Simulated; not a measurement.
# The substitutional impurity F_C in SiC (F-43m) at charge 0

How does the lattice of SiC (F-43m) respond to F_C at charge 0, and which states lie at the filling edge? The model is a cell of 54 host atoms with 1 C taken out and 1 F put in.

Method: plane-wave PAW DFT, r2SCAN; relaxation and single points of a defect supercell.

## 1. Set-up

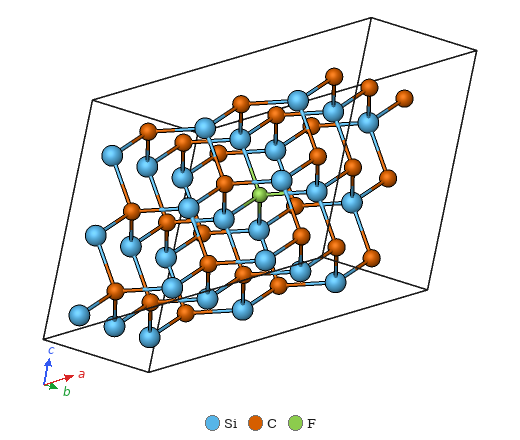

The cell as given, slightly off an axis (silicon blue, carbon orange, fluorine green).

The cell holds 54 atoms: 27 Si, 26 C and 1 F. Its edges and angles: a = 9.242 Å, b = 9.242 Å, c = 9.242 Å, α = 60.0°, β = 60.0°, γ = 60.0°. It derives from SiC (space group F-43m). Nearest the centre at fractional (0.417, 0.417, 0.417): F28 at 0.00 Å, Si29 at 1.89 Å, Si33 at 1.89 Å, Si45 at 1.89 Å, Si27 at 1.89 Å, C46 at 3.08 Å, C34 at 3.08 Å, C16 at 3.08 Å.

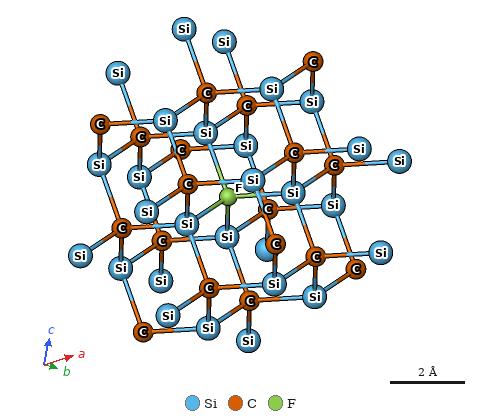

The atoms within 5 Å of the centre.

Coordinates:

```xyz
54
Lattice="0.0000 6.5349 6.5349 6.5349 0.0000 6.5349 6.5349 6.5349 0.0000" Properties=species:S:1:pos:R:3 pbc="T T T"
Si    0.0000    0.0000    0.0000
C     1.0891    1.0891    1.0891
Si    2.1783    2.1783    0.0000
C     3.2674    3.2674    1.0891
Si    4.3566    4.3566    0.0000
C     5.4457    5.4457    1.0891
Si    2.1783    0.0000    2.1783
C     3.2674    1.0891    3.2674
Si    4.3566    2.1783    2.1783
C     5.4457    3.2674    3.2674
Si    6.5349    4.3566    2.1783
C     7.6240    5.4457    3.2674
Si    4.3566    0.0000    4.3566
C     5.4457    1.0891    5.4457
Si    6.5349    2.1783    4.3566
C     7.6240    3.2674    5.4457
Si    8.7132    4.3566    4.3566
C     9.8023    5.4457    5.4457
Si    0.0000    2.1783    2.1783
C     1.0891    3.2674    3.2674
Si    2.1783    4.3566    2.1783
C     3.2674    5.4457    3.2674
Si    4.3566    6.5349    2.1783
C     5.4457    7.6240    3.2674
Si    2.1783    2.1783    4.3566
C     3.2674    3.2674    5.4457
Si    4.3566    4.3566    4.3566
F     5.4457    5.4457    5.4457
Si    6.5349    6.5349    4.3566
C     7.6240    7.6240    5.4457
Si    4.3566    2.1783    6.5349
C     5.4457    3.2674    7.6240
Si    6.5349    4.3566    6.5349
C     7.6240    5.4457    7.6240
Si    8.7132    6.5349    6.5349
C     9.8023    7.6240    7.6240
Si    0.0000    4.3566    4.3566
C     1.0891    5.4457    5.4457
Si    2.1783    6.5349    4.3566
C     3.2674    7.6240    5.4457
Si    4.3566    8.7132    4.3566
C     5.4457    9.8023    5.4457
Si    2.1783    4.3566    6.5349
C     3.2674    5.4457    7.6240
Si    4.3566    6.5349    6.5349
C     5.4457    7.6240    7.6240
Si    6.5349    8.7132    6.5349
C     7.6240    9.8023    7.6240
Si    4.3566    4.3566    8.7132
C     5.4457    5.4457    9.8023
Si    6.5349    6.5349    8.7132
C     7.6240    7.6240    9.8023
Si    8.7132    8.7132    8.7132
C     9.8023    9.8023    9.8023
```

The host's dielectric constants go in as inputs: 7.06 for the electrons alone, 10.43 with the ions, computed on the host (DFPT, PBEsol, on the r2SCAN cell), and a cell off the functional's own equilibrium shifts the ionic part.

The cell's shortest repeat is 9.2 Å.

Spin is on, and the cell's moment is fixed at 1 μB.

## 2. Relaxation, r2SCAN

Random displacements of about 0.05 Å break the site symmetry at the start, so that the relaxation can reach a distorted minimum if there is one. Forces are taken on a 2×2×2 shifted mesh. The electron count is odd, so at least one spin is unpaired; this run locks the moment at 1 μB.

Contents of q0_M1.relax/input.yaml:

```yaml
crystal:
  lattice:
    - [0.0, 2.17829624, 2.17829624]
    - [2.17829624, 0.0, 2.17829624]
    - [2.17829624, 2.17829624, 0.0]
  atoms:
    - { symbol: Si, position: [0.0, 0.0, 0.0] }
    - { symbol: C, position: [0.25, 0.25, 0.25] }
  supercell: [3, 3, 3]
  defects: [{ substitution: { at: 27, symbol: F } }]
basis:
  ecutwfc: 500
  xc_grid: 2
hamiltonian:
  xc: r2scan
  pseudopotentials: { kind: paw, paw: { folder: soft_1 } }
kpoints:
  mp_grid: { grid: [2, 2, 2], shift: [0.5, 0.5, 0.5] }
magnetization:
  spin_polarized: true
  initial_magnetization: 1
  spin_locking: { lock_magnetization: hard }
scf:
  occupations: { method: fixed }
  max_iter: 60
output:
  forces: true
  charged_corrections: { epsilon: 7.06, static_epsilon: 10.43 }
relax:
  f_tol: 0.02
  max_steps: 80
  random_displacement: { amplitude: 0.05, seed: 5862 }
checkpoint:
  write: "../q0_M1.relax.run"
  compress: false
  write_wavefunctions: true
  write_every: 100000
```

Started as:

```sh
$ dft run input.yaml --threads 4 --pin off --max-ram 7536MiB --backend cpu --events-out ev --progress --plain --runs-dir out
```

Numbers of over 12 decimals in the logs are rounded to 6 here.

The log of the run:

```text
[... repeated set-up lines and file paths are left out, and long positions are rounded to six places ...]
Warning: This run holds its total moment fixed (magnetization.spin_locking.lock_magnetization: hard) and mixes its density by anderson or broyden (scf.mixing.algorithm, typed or taken by auto). [...]
Engine: dft, x86_64-unknown-linux-gnu
Pseudopotentials: kind: paw
Pseudopotential: Si, paw, valence charge 4, recommended cutoff 500 eV (meta_gga), soft_1/Si.paw
Pseudopotential: C, paw, valence charge 4, recommended cutoff 500 eV (meta_gga), soft_1/C.paw
Pseudopotential: F, paw, valence charge 7, recommended cutoff 500 eV (meta_gga), soft_1/F.paw
Functional definition: r2SCAN
  parameter k0 = 0.174
  parameter k1 = 0.065
  parameter a1 = 4.9479
  exchange = r2scan_x(k0 = k0, k1 = k1, a1 = a1)
  correlation = r2scan_c
Crystal: 54 atoms, lattice volume = 558.142 Å³
Basis set: ecut = 500 eV, 14163 PW (Γ), exchange–correlation on 144×144×144 points (8 copies of the dense FFT grid, shifted against one another)
Bands: 164, of which v1, the nominal top of the filled ones, is band 110 counted from 1 (109 counted from 0)
Symmetry: 1 space group operations
k-points: 4 of 8 (time reversal used)
Non-local potential: Si, projectors of the file, l = 0: 2, l = 1: 2, l = 2: 1
Non-local potential: C, projectors of the file, l = 0: 2, l = 1: 2, l = 2: 1
Non-local potential: F, projectors of the file, l = 0: 2, l = 1: 2, l = 2: 1
PAW form: soft (Blöchl's): semilocal exchange-correlation on the pseudo side does not see the compensation charge
PAW frozen core: Si, regenerated for the run's functional (the file was generated under x = pbe(κ = 0.804, μ = 0.219515), c = pbe(β = 0.066725))
PAW frozen core: C, regenerated for the run's functional (the file was generated under x = pbe(κ = 0.804, μ = 0.219515), c = pbe(β = 0.066725))
PAW frozen core: F, regenerated for the run's functional (the file was generated under x = pbe(κ = 0.804, μ = 0.219515), c = pbe(β = 0.066725))
PAW one-centre angular grid: Si, 302 points (default); XC on 160 Gauss nodes
PAW one-centre angular grid: C, 302 points (default); XC on 219 of its mesh's 2255 points in the sphere
PAW one-centre angular grid: F, 302 points (default); XC on 160 Gauss nodes
Initial density: superposition of atomic densities (chi_scale 0.1, normalization cell, long waves kept (reshape's long-wave potential 0.86 eV rms))
Starting moments: Σ|m| = 1 μB on 54 of 54 sites
Initial wavefunctions: pseudopotential atomic-orbital guess
Functional: x = r2scan, c = r2scan; τ floored in thin density (d = 2e-4 eV/Å³)
SCF iter   1: F=—  HF=-24686.398145 eV  |F-HF|=—  |Δ(HF+E_count)|=         —  Δρ=9.44e-2 (↑9.39e-2 ↓9.44e-2)  dr2=3.10e2  dr2_τ=4.41e0  dr2_m=5.08e-3  M=1.000 μB ∫|m|=1.000 μB  β_m=1.20  ethr=3.10e-3  ⟨swp⟩=5.0  Hψ=4569  notcnv=0  defer=405
preconditioner: auto → Resta (q_TF=auto, 2.334 Å⁻¹)  ε∞=3.9  [insulator: Δε(μ)=0.051 eV  Ē_g=13.665 eV  n_scr=112 (ndim 8)  ℏωp=23.3 eV  f_vac=0.000  ε∞_Penn≈3.9]
spin=Collinear: Resta preconditioning applied to the charge; magnetization (m = ρ↑ − ρ↓) channel mixes plain (no charge-response kernel on spin).
SCF iter   2: F=—  HF=-24629.787100 eV  |F-HF|=—  |Δ(HF+E_count)|=    5.66e1  Δρ=4.40e-2 (↑4.37e-2 ↓4.40e-2)  dr2=7.21e1  dr2_τ=4.01e-1  dr2_m=4.60e-3  M=1.000 μB ∫|m|=1.013 μB  β_m=1.20  ethr=3.10e-3  ⟨swp⟩=5.1  Hψ=3929  notcnv=0  defer=415  κ⁻¹=1.0e0(r=1)
SCF iter   3: F=—  HF=-24615.277328 eV  |F-HF|=—  |Δ(HF+E_count)|=    1.45e1  Δρ=2.24e-2 (↑2.23e-2 ↓2.24e-2)  dr2=1.28e1  dr2_τ=8.46e-2  dr2_m=1.60e-3  M=1.000 μB ∫|m|=1.027 μB  β_m=1.20  ethr=3.10e-3  ⟨swp⟩=5.2  Hψ=2467  notcnv=0  defer=419  κ⁻¹=9.0e-2(r=2)
SCF iter   4: F=—  HF=-24614.048993 eV  |F-HF|=—  |Δ(HF+E_count)|=    1.23e0  Δρ=1.20e-2 (↑1.19e-2 ↓1.20e-2)  dr2=2.03e0  dr2_τ=1.44e-2  dr2_m=5.59e-4  M=1.000 μB ∫|m|=1.041 μB  β_m=1.20  ethr=3.10e-3  ⟨swp⟩=5.0  Hψ=2400  notcnv=0  defer=415  κ⁻¹=3.8e-3(r=3)
SCF iter   5: F=—  HF=-24614.159275 eV  |F-HF|=—  |Δ(HF+E_count)|=   1.10e-1  Δρ=4.95e-3 (↑4.95e-3 ↓4.88e-3)  dr2=3.71e-1  dr2_τ=1.97e-3  dr2_m=5.35e-4  M=1.000 μB ∫|m|=1.049 μB  β_m=1.20  ethr=9.26e-4  ⟨swp⟩=2.4  Hψ=2274  notcnv=0  defer=417  κ⁻¹=1.1e-3(r=4)
SCF iter   6: F=—  HF=-24614.208347 eV  |F-HF|=—  |Δ(HF+E_count)|=   4.91e-2  Δρ=1.44e-3 (↑1.44e-3 ↓1.34e-3)  dr2=2.91e-2  dr2_τ=4.69e-4  dr2_m=1.05e-4  M=1.000 μB ∫|m|=1.045 μB  β_m=1.20  ethr=1.69e-4  ⟨swp⟩=4.5  Hψ=1833  notcnv=0  defer=420  κ⁻¹=7.8e-5(r=5)
SCF iter   7: F=—  HF=-24614.212031 eV  |F-HF|=—  |Δ(HF+E_count)|=   3.68e-3  Δρ=6.11e-4 (↑6.11e-4 ↓5.84e-4)  dr2=6.64e-3  dr2_τ=4.63e-5  dr2_m=4.24e-5  M=1.000 μB ∫|m|=1.043 μB  β_m=1.20  ethr=1.33e-5  ⟨swp⟩=4.5  Hψ=1844  notcnv=0  defer=420  κ⁻¹=1.5e-5(r=6)
SCF iter   8: F=—  HF=-24614.213038 eV  |F-HF|=—  |Δ(HF+E_count)|=   1.01e-3  Δρ=3.16e-4 (↑2.94e-4 ↓3.16e-4)  dr2=1.61e-3  dr2_τ=1.23e-5  dr2_m=6.63e-6  M=1.000 μB ∫|m|=1.043 μB  β_m=1.20  ethr=3.03e-6  ⟨swp⟩=3.5  Hψ=2217  notcnv=0  defer=420  κ⁻¹=6.0e-6(r=7)
SCF iter   9: F=—  HF=-24614.213348 eV  |F-HF|=—  |Δ(HF+E_count)|=   3.10e-4  Δρ=9.65e-5 (↑8.94e-5 ↓9.65e-5)  dr2=1.33e-4  dr2_τ=1.60e-6  dr2_m=1.68e-6  M=1.000 μB ∫|m|=1.044 μB  β_m=1.20  ethr=7.36e-7  ⟨swp⟩=2.9  Hψ=1828  notcnv=0  defer=420  κ⁻¹=6.1e-7(r=8)
SCF iter  10: F=—  HF=-24614.213375 eV  |F-HF|=—  |Δ(HF+E_count)|=   2.76e-5  Δρ=4.64e-5 (↑4.64e-5 ↓4.50e-5)  dr2=3.13e-5  dr2_τ=2.75e-7  dr2_m=1.50e-7  M=1.000 μB ∫|m|=1.043 μB  β_m=1.20  ethr=6.08e-8  ⟨swp⟩=2.0  Hψ=1778  notcnv=0  defer=420  κ⁻¹=6.5e-7(r=8)
SCF iter  11: F=—  HF=-24614.213388 eV  |F-HF|=—  |Δ(HF+E_count)|=   1.24e-5  Δρ=1.95e-5 (↑1.95e-5 ↓1.95e-5)  dr2=6.30e-6  dr2_τ=3.48e-8  dr2_m=2.70e-8  M=1.000 μB ∫|m|=1.043 μB  β_m=1.20  ethr=4.57e-9  ⟨swp⟩=5.2  Hψ=3914  notcnv=0  κ⁻¹=2.2e-7(r=8)
SCF iter  12: F=—  HF=-24614.213390 eV  |F-HF|=—  |Δ(HF+E_count)|=   1.76e-6  Δρ=7.47e-6 (↑7.47e-6 ↓7.06e-6)  dr2=9.24e-7  dr2_τ=5.87e-9  dr2_m=2.45e-8  M=1.000 μB ∫|m|=1.043 μB  β_m=1.20  ethr=2.88e-9  ⟨swp⟩=4.2  Hψ=3104  notcnv=0  κ⁻¹=1.4e-6(r=8)
SCF iter  13: F=-24614.213390 eV  HF=-24614.213390 eV  |F-HF|=3.12e-8  |Δ(HF+E_count)|=   4.67e-7  Δρ=2.75e-6 (↑2.75e-6 ↓2.68e-6)  dr2=1.52e-7  dr2_τ=8.55e-10  dr2_m=2.02e-9  M=1.000 μB ∫|m|=1.043 μB  ethr=4.22e-10  ⟨swp⟩=3.5  Hψ=2701  notcnv=0
SCF 1 converged in 13 iterations: F = -24614.213390 eV  dr2 = 1.52e-7
  greatest PAW one-centre occupation: 0.962 electrons in one spin orbital (limit 2), on the F atom at site 27 (counted from 0), in its partial waves of l = 0
[...]
relax step   8: F+E_penalty+E_count = -24618.94953350 eV  Δ(F+E_penalty+E_count) = -4.181e-2 eV  max|allowed force component| = 4.054e-1 eV/Å  Δτ_max = 0.0685 Å  (9 SCF iters, dr2 threshold 1.17e-5 eV, accepted)
relax step   9: F+E_penalty+E_count = -24618.99648691 eV  Δ(F+E_penalty+E_count) = -4.695e-2 eV  max|allowed force component| = 3.728e-1 eV/Å  Δτ_max = 0.0983 Å  (8 SCF iters, dr2 threshold 1.00e-4 eV, accepted)
relax step  10: F+E_penalty+E_count = -24618.99357534 eV  Δ(F+E_penalty+E_count) = +2.912e-3 eV  max|allowed force component| = 5.511e-1 eV/Å  Δτ_max = 0.1945 Å  (8 SCF iters, dr2 threshold 1.00e-4 eV, rejected (line search))
relax step  11: F+E_penalty+E_count = -24619.06504305 eV  Δ(F+E_penalty+E_count) = -6.856e-2 eV  max|allowed force component| = 1.754e-1 eV/Å  Δτ_max = 0.0972 Å  (11 SCF iters, accepted)
relax step  12: F+E_penalty+E_count = -24619.07246684 eV  Δ(F+E_penalty+E_count) = -7.424e-3 eV  max|allowed force component| = 1.093e-1 eV/Å  Δτ_max = 0.0339 Å  (7 SCF iters, dr2 threshold 6.81e-6 eV, accepted)
relax step  13: F+E_penalty+E_count = -24619.07152685 eV  Δ(F+E_penalty+E_count) = +9.400e-4 eV  max|allowed force component| = 1.121e-1 eV/Å  Δτ_max = 0.0191 Å  (7 SCF iters, dr2 threshold 2.64e-6 eV, rejected (line search))
relax step  14: F+E_penalty+E_count = -24619.07291749 eV  Δ(F+E_penalty+E_count) = -4.507e-4 eV  max|allowed force component| = 5.077e-2 eV/Å  Δτ_max = 0.0067 Å  (9 SCF iters, accepted)
relax step  15: F+E_penalty+E_count = -24619.07365476 eV  Δ(F+E_penalty+E_count) = -7.373e-4 eV  max|allowed force component| = 1.498e-2 eV/Å  Δτ_max = 0.0050 Å  (6 SCF iters, dr2 threshold 5.56e-7 eV, accepted)
iter 1 solved again at ethr=1.13e-10 eV; its pass at ethr=3.10e-3 eV (dr2=2.48e-7 eV) is discarded
SCF iter   1: F=—  HF=-24619.073655 eV  |F-HF|=—  |Δ(HF+E_count)|=         —  Δρ=3.96e-6 (↑3.93e-6 ↓3.96e-6)  dr2=2.48e-7  dr2_τ=2.14e-9  dr2_m=8.44e-10  M=1.000 μB ∫|m|=1.048 μB  β_m=1.20  ethr=1.13e-10  ⟨swp⟩=1.0  Hψ=3088  notcnv=0  defer=384
SCF iter   2: F=—  HF=-24619.073655 eV  |F-HF|=—  |Δ(HF+E_count)|=   3.31e-8  Δρ=2.89e-6 (↑2.89e-6 ↓2.89e-6)  dr2=1.33e-7  dr2_τ=8.93e-10  dr2_m=2.82e-11  M=1.000 μB ∫|m|=1.048 μB  β_m=1.20  ethr=1.13e-10  ⟨swp⟩=1.0  Hψ=928  notcnv=0  defer=384  κ⁻¹=1.0e0(r=1)
SCF iter   3: F=-24619.073655 eV  HF=-24619.073655 eV  |F-HF|=7.00e-9  |Δ(HF+E_count)|=   5.41e-8  Δρ=8.48e-7 (↑8.48e-7 ↓8.45e-7)  dr2=1.31e-8  dr2_τ=1.70e-10  dr2_m=1.19e-10  M=1.000 μB ∫|m|=1.048 μB  ethr=4.57e-11  ⟨swp⟩=4.0  Hψ=3151  notcnv=0
SCF 16 converged in 3 iterations: F = -24619.073655 eV  dr2 = 1.31e-8
relax step  16: F+E_penalty+E_count = -24619.07365480 eV  Δ(F+E_penalty+E_count) = -4.053e-8 eV  max|allowed force component| = 1.492e-2 eV/Å  Δτ_max = 0.0000 Å  (3 SCF iters, accepted)
NSCF: frozen V_eff on 4 k-points
the band table was solved once a step of the walk had ended and its energy, with any forces and stress, was formed, with the checks that follow a solve (7478 applications of the Hamiltonian). They found nothing against the state; [...]
iter 1 solved again at ethr=6.00e-12 eV; its pass at ethr=3.10e-3 eV (dr2=1.31e-8 eV) is discarded
SCF iter   1: F=—  HF=-24619.073655 eV  |F-HF|=—  |Δ(HF+E_count)|=         —  Δρ=8.48e-7 (↑8.48e-7 ↓8.45e-7)  dr2=1.31e-8  dr2_τ=1.70e-10  dr2_m=1.19e-10  M=1.000 μB ∫|m|=1.048 μB  β_m=1.20  ethr=6.00e-12  ⟨swp⟩=1.0  Hψ=3656  notcnv=0
SCF iter   2: F=-24619.073655 eV  HF=-24619.073655 eV  |F-HF|=4.27e-9  |Δ(HF+E_count)|=   3.69e-9  Δρ=6.52e-7 (↑6.52e-7 ↓6.50e-7)  dr2=8.01e-9  dr2_τ=4.84e-11  dr2_m=4.21e-12  M=1.000 μB ∫|m|=1.048 μB  ethr=5.99e-12  ⟨swp⟩=2.0  Hψ=2220  notcnv=0
SCF 17 converged in 2 iterations: F = -24619.073655 eV  dr2 = 8.01e-9
NSCF: frozen V_eff on 4 k-points
the band table was solved once a step of the walk had ended and its energy, with any forces and stress, was formed, with the checks that follow a solve (4851 applications of the Hamiltonian). They found nothing against the state; [...]
SCF converged after 2 iterations
Stability not checked: this state was not tested for a lower state beside it, because the mixer in use, unlike msr1, does not test its closes by its own steps (another_mixer; see scf.mixing.algorithm and scf.lower_state_search)
Magnetization: 1.0000 μB (110.0000 up, 109.0000 down)
Absolute magnetization: 1.0512 μB (∫|ρ↑−ρ↓|, with the PAW one-centre terms)
Spin contamination: 0.0013 ħ² per cell (⟨S²⟩ above its minimum at these occupations)
Per-site moments (μB) at R_I (Å): [(0.00363953, 0.777269), (0.00153237, 0.775230), (0.0078298, 0.775230), [... 51 left out ...]
Free energy (F): -24619.073655 eV
Harris-Foulkes:  -24619.073655 eV  (|F-HF|=4.27e-9)
Internal energy: -24619.073655 eV  (E = F + TS)
E sigma→0 (E₀):  -24619.073655 eV
Fermi energy:    11.622402 (↑ 11.826148, ↓ 10.101997) eV
--- Per-component energies (eV) ---
  E_band       = 645.902866
  E_kinetic    = 3728.066583
  E_local      = -3189.657625  (includes V_loc(G=0)·N_el)
  E_nonlocal   = 1253.227759
  E_hartree    = 1126.610230
  E_xc         = -2768.412537
  E_vxc        = -3229.109833  (∫ρ·V_xc dr)
  E_paw        = -16844.479166  (= ΣΔE_a)
  E_vpaw       = -322.756683  (= ΣTr[D̂ρ^β])
  E_aug_tail   = 0.000688  (compensation charges beyond the density's cutoff)
  E_vtau       = 152.911745  (kinetic-family band-sum trace: ∫τ·v_τ [+ j·A + Jᵃ·Aᵃ] dr)
  E_ewald      = -7921.690382
  E_core_change = -2.739206  (= ΣΔE_core)
  E_smearing   = -0.000000  (= −TS)
  E_closure    = 0.000000  (closes the sum)
  Σ components = -24619.073655   (vs F -24619.073655, Δ=0.00e0)
--- Forces (eV/Å), atoms counted from 1 ---
  atom   1  Si     0.00011185    -0.00263703     0.00268284
  atom   2  C     -0.00041382     0.00209101    -0.00070611
  [... 9 atoms left out ...]
  atom  12  C      0.00273218    -0.00344590     0.00078826
  [... 3 atoms left out ...]
  atom  16  C     -0.00342370     0.00450318     0.00053010
  [... 10 atoms left out ...]
  atom  27  Si     0.00440387     0.00361962    -0.00973395
  atom  28  F      0.00156640    -0.00015243     0.00799596
  atom  29  Si     0.00303744     0.00192118     0.00407626
  atom  30  C      0.00360125     0.00348756    -0.00184466
  [... 2 atoms left out ...]
  atom  33  Si    -0.00022502     0.00747874     0.00263094
  atom  34  C      0.00333851    -0.00369029     0.00010085
  [... 10 atoms left out ...]
  atom  45  Si     0.00935896     0.00162510     0.00675189
  atom  46  C     -0.00310328     0.00347865     0.00049986
  [... 8 atoms left out ...]
  max |Σ_I F_I| component: 3.85e-3 eV/Å
--- Band table (eV; the first three rows and the last of 8) ---
  k-point 0 ↑: bands = ["-18.7289", "-6.6639", "-5.6112", "-5.1885", [... 156 left out ...] "18.0860", "18.1019", "18.2981", "18.3613"]
  k-point 1 ↑: bands = ["-18.7289", "-6.3193", "-5.9463", "-5.5897", [... 156 left out ...] "17.9821", "18.0841", "18.1176", "18.2276"]
  [... further k-points left out ...]
--- Relaxed structure (16 steps of the walk, 14 accepted, 0 SCFs on fresh bases) ---
  F+E_penalty+E_count = -24619.07365480 eV   max|allowed force component| = 1.492e-2 eV/Å
  atoms:
    - { symbol: Si, position: [-0.002226, -0.001165, 0.001914] }
    - { symbol: C, position: [0.082278, 0.083383, 0.083214] }
    [... 9 atoms left out ...]
    - { symbol: C, position: [0.075227, 0.416481, 0.752365] }
    [... 3 atoms left out ...]
    - { symbol: C, position: [0.086169, 0.746866, 0.416771] }
    [... 10 atoms left out ...]
    - { symbol: Si, position: [0.320346, 0.321406, 0.355341] }
    - { symbol: F, position: [0.479606, 0.480667, 0.353297] }
    - { symbol: Si, position: [0.320477, 0.321539, 0.669334] }
    - { symbol: C, position: [0.412793, 0.413860, 0.743690] }
    [... 2 atoms left out ...]
    - { symbol: Si, position: [0.328022, 0.703603, 0.317618] }
    - { symbol: C, position: [0.416994, 0.754875, 0.416848] }
    [... 10 atoms left out ...]
    - { symbol: Si, position: [0.702430, 0.329124, 0.317653] }
    - { symbol: C, position: [0.753830, 0.418042, 0.416836] }
    [... 8 atoms left out ...]
```

Elapsed: 18 min, on 4 threads of Intel Xeon Platinum 8259CL at 2.50GHz (Skylake/Cascade Lake), shared host; peak memory 3.4 GiB.

(Part 1 of 2 ends here.)

[Logs are printed without paths, hosts, clocks, repeated set-up lines and the standing remarks that a program may print on its own settings, such as how far it seeks lower states.]

[Hosts, paths, dates, database ids (printed as entryN), source tags and the programs' standing remarks are cut or masked in the printed files.]

[A defect's name tells the site on which it was built; relaxed atoms can leave that site.]

[For some hosts the program warned that the k-mesh of the response run may be too coarse for force constants and the static dielectric constant; such warnings are not shown here.]
